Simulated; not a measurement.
# The series with 12 electrons, Mg to Bh⁹⁵⁺

Aim: how levels and radii change as the nucleus grows at a fixed number of electrons, each ion in its NIST ground configuration.

Method: scalar-relativistic Kohn-Sham, r2SCAN, spin-polarised, spherical densities, finite nucleus. Code: a radial shooting solver on a logarithmic mesh, Libxc functionals.

### 1 The system

* electrons: 12
* ions: Mg, Cl⁵⁺, Ti¹⁰⁺, Co¹⁵⁺, Ge²⁰⁺, Rb²⁵⁺, Mo³⁰⁺, Ag³⁵⁺, Te⁴⁰⁺, La⁴⁵⁺, Sm⁵⁰⁺, Ho⁵⁵⁺, Hf⁶⁰⁺, Ir⁶⁵⁺, Pb⁷⁰⁺, Fr⁷⁵⁺, U⁸⁰⁺, Bk⁸⁵⁺, No⁹⁰⁺, Bh⁹⁵⁺
* configuration: NIST ground configuration of each

### 2 Mg, [Ne] 3s2

Settings of this run:

```text
Z 12
configuration [Ne] 3s2
relativity scalar-relativistic
functional r2scan,r2scan
spin polarised
nucleus finite rms 3.057 fm
c 137.035999084
```

### 3 Cl⁵⁺, [Ne] 3s2

Settings of this run:

```text
Z 17
configuration [Ne] 3s2 3p0 4s0 3d0
relativity scalar-relativistic
functional r2scan,r2scan
spin polarised
nucleus finite rms 3.3654 fm
c 137.035999084
```

### 4 Ti¹⁰⁺, [Ne] 3s2

Settings of this run:

```text
Z 22
configuration [Ne] 3s2 3p0 4s0 3d0
relativity scalar-relativistic
functional r2scan,r2scan
spin polarised
nucleus finite rms 3.5921 fm
c 137.035999084
```

### 5 Co¹⁵⁺, [Ne] 3s2

Settings of this run:

```text
Z 27
configuration [Ne] 3s2 3p0 4s0 3d0
relativity scalar-relativistic
functional r2scan,r2scan
spin polarised
nucleus finite rms 3.7875 fm
c 137.035999084
```

### 6 Ge²⁰⁺, [Ne] 3s2

Settings of this run:

```text
Z 32
configuration [Ne] 3s2 3p0 4s0 3d0
relativity scalar-relativistic
functional r2scan,r2scan
spin polarised
nucleus finite rms 4.0742 fm
c 137.035999084
```

### 7 Rb²⁵⁺, [Ne] 3s2

Settings of this run:

```text
Z 37
configuration [Ne] 3s2 3p0 4s0 3d0
relativity scalar-relativistic
functional r2scan,r2scan
spin polarised
nucleus finite rms 4.2036 fm
c 137.035999084
```

### 8 Mo³⁰⁺, [Ne] 3s2

Settings of this run:

```text
Z 42
configuration [Ne] 3s2 3p0 4s0 3d0
relativity scalar-relativistic
functional r2scan,r2scan
spin polarised
nucleus finite rms 4.4091 fm
c 137.035999084
```

### 9 Ag³⁵⁺, [Ne] 3s2

Settings of this run:

```text
Z 47
configuration [Ne] 3s2 3p0 4s0 3d0
relativity scalar-relativistic
functional r2scan,r2scan
spin polarised
nucleus finite rms 4.5454 fm
c 137.035999084
```

### 10 Te⁴⁰⁺, [Ne] 3s2

Settings of this run:

```text
Z 52
configuration [Ne] 3s2 3p0 4s0 3d0
relativity scalar-relativistic
functional r2scan,r2scan
spin polarised
nucleus finite rms 4.7423 fm
c 137.035999084
```

### 11 La⁴⁵⁺, [Ne] 3s2

Settings of this run:

```text
Z 57
configuration [Ne] 3s2 3p0 4s0 3d0
relativity scalar-relativistic
functional r2scan,r2scan
spin polarised
nucleus finite rms 4.855 fm
c 137.035999084
```

### 12 Sm⁵⁰⁺, [Ne] 3s2

Settings of this run:

```text
Z 62
configuration [Ne] 3s2 3p0 4s0 3d0
relativity scalar-relativistic
functional r2scan,r2scan
spin polarised
nucleus finite rms 5.0819 fm
c 137.035999084
```

### 13 Ho⁵⁵⁺, [Ne] 3s2

Settings of this run:

```text
Z 67
configuration [Ne] 3s2 3p0 4s0 3d0
relativity scalar-relativistic
functional r2scan,r2scan
spin polarised
nucleus finite rms 5.2022 fm
c 137.035999084
```

### 14 Hf⁶⁰⁺, [Ne] 3s2

Settings of this run:

```text
Z 72
configuration [Ne] 3s2 3p0 4s0 3d0
relativity scalar-relativistic
functional r2scan,r2scan
spin polarised
nucleus finite rms 5.347 fm
c 137.035999084
```

### 15 Ir⁶⁵⁺, [Ne] 3s2

Settings of this run:

```text
Z 77
configuration [Ne] 3s2 3p0 4s0 3d0
relativity scalar-relativistic
functional r2scan,r2scan
spin polarised
nucleus finite rms 5.4032 fm
c 137.035999084
```

### 16 Pb⁷⁰⁺, [Ne] 3s2

Settings of this run:

```text
Z 82
configuration [Ne] 3s2 3p0 4s0 3d0
relativity scalar-relativistic
functional r2scan,r2scan
spin polarised
nucleus finite rms 5.5012 fm
c 137.035999084
```

### 17 Fr⁷⁵⁺, [Ne] 3s2

Settings of this run:

```text
Z 87
configuration [Ne] 3s2 3p0 4s0 3d0
relativity scalar-relativistic
functional r2scan,r2scan
spin polarised
nucleus finite rms 5.6951 fm
c 137.035999084
```

### 18 U⁸⁰⁺, [Ne] 3s2

Settings of this run:

```text
Z 92
configuration [Ne] 3s2 3p0 4s0 3d0
relativity scalar-relativistic
functional r2scan,r2scan
spin polarised
nucleus finite rms 5.8571 fm
c 137.035999084
```

### 19 Bk⁸⁵⁺, [Ne] 3s2

Settings of this run:

```text
Z 97
configuration [Ne] 3s2 3p0 4s0 3d0
relativity scalar-relativistic
functional r2scan,r2scan
spin polarised
nucleus finite rms 5.8153 fm
c 137.035999084
```

### 20 No⁹⁰⁺, [Ne] 3s2

Settings of this run:

```text
Z 102
configuration [Ne] 3s2 3p0 4s0 3d0
relativity scalar-relativistic
functional r2scan,r2scan
spin polarised
nucleus finite rms 5.8989 fm
c 137.035999084
```

### 21 Bh⁹⁵⁺, [Ne] 3s2

Settings of this run:

```text
Z 107
configuration [Ne] 3s2 3p0 4s0 3d0
relativity scalar-relativistic
functional r2scan,r2scan
spin polarised
nucleus finite rms 5.9733 fm
c 137.035999084
```

Before running it: what results should come out? Wanted: for each run, ion; E; ε(1s); ε(2s); ε(2p); ε(3s); <r>(3s).

The runs gave:

| ion | E (hartree) | ε(1s) (eV) | ε(2s) (eV) | ε(2p) (eV) | ε(3s) (eV) | <r>(3s) (bohr) |
| --- | --- | --- | --- | --- | --- | --- |
| Mg | -200.37071 | -1268.9 | -83.015 | -48.130 | -4.818 | 3.177 |
| Cl⁵⁺ | -454.33777 | -2854.3 | -342.24 | -279.36 | -89.666 | 1.317 |
| Ti¹⁰⁺ | -815.96217 | -5137.9 | -779.01 | -685.52 | -254.16 | 0.8676 |
| Co¹⁵⁺ | -1286.44010 | -8126.6 | -1392.8 | -1264.6 | -496.70 | 0.6497 |
| Ge²⁰⁺ | -1867.54098 | -11833.2 | -2186.9 | -2017.5 | -818.09 | 0.5193 |
| Rb²⁵⁺ | -2561.52522 | -16274.4 | -3166.0 | -2945.8 | -1219.8 | 0.4319 |
| Mo³⁰⁺ | -3371.16490 | -21471 | -4336.2 | -4051.7 | -1703.8 | 0.3691 |
| Ag³⁵⁺ | -4299.80310 | -27448 | -5704.9 | -5337.8 | -2272.5 | 0.3215 |
| Te⁴⁰⁺ | -5351.41270 | -34236 | -7281.3 | -6807.2 | -2928.9 | 0.2842 |
| La⁴⁵⁺ | -6530.7125 | -41872 | -9076.3 | -8463.2 | -3676.6 | 0.2541 |
| Sm⁵⁰⁺ | -7843.2318 | -50398 | -11103.2 | -10309.9 | -4519.9 | 0.2292 |
| Ho⁵⁵⁺ | -9295.5696 | -59867 | -13377.8 | -12351.5 | -5464.0 | 0.2081 |
| Hf⁶⁰⁺ | -10895.4595 | -70340 | -15919.3 | -14592.9 | -6515.0 | 0.1901 |
| Ir⁶⁵⁺ | -12652.2180 | -81893 | -18751.1 | -17039.5 | -7680.4 | 0.1745 |
| Pb⁷⁰⁺ | -14576.8095 | -94614 | -21902 | -19697.1 | -8969.0 | 0.1607 |
| Fr⁷⁵⁺ | -16682.3198 | -108612 | -25405 | -22572 | -10391.8 | 0.1484 |
| U⁸⁰⁺ | -18985.0425 | -124021 | -29306 | -25672 | -11962.2 | 0.1373 |
| Bk⁸⁵⁺ | -21506.0906 | -141023 | -33661 | -29004 | -13697.6 | 0.1273 |
| No⁹⁰⁺ | -24268.8016 | -159811 | -38538 | -32576 | -15618.1 | 0.1180 |
| Bh⁹⁵⁺ | -27305.2403 | -180661 | -44028 | -36397 | -17751.0 | 0.1095 |

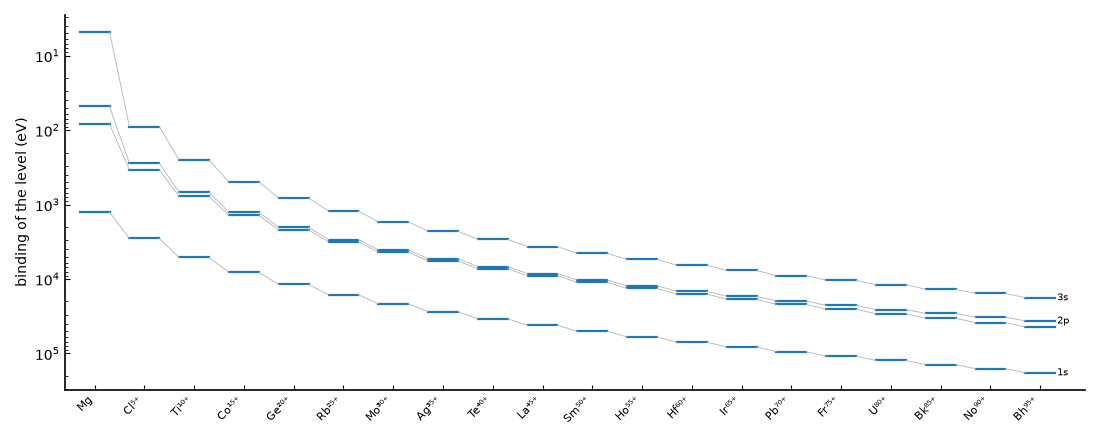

The outer levels along the series, on a logarithmic scale; empty levels red.

In words: From Mg to Bh⁹⁵⁺ the 3s level deepens by a factor 3684 and shrinks by a factor 29.0. The order of these tabulated levels, which need not hold every outer shell, does not change along the series.

Cost: 20 timed runs behind this needed 0.08 to 0.11 s of wall time each (median 0.09 s), on one thread (processor not recorded).
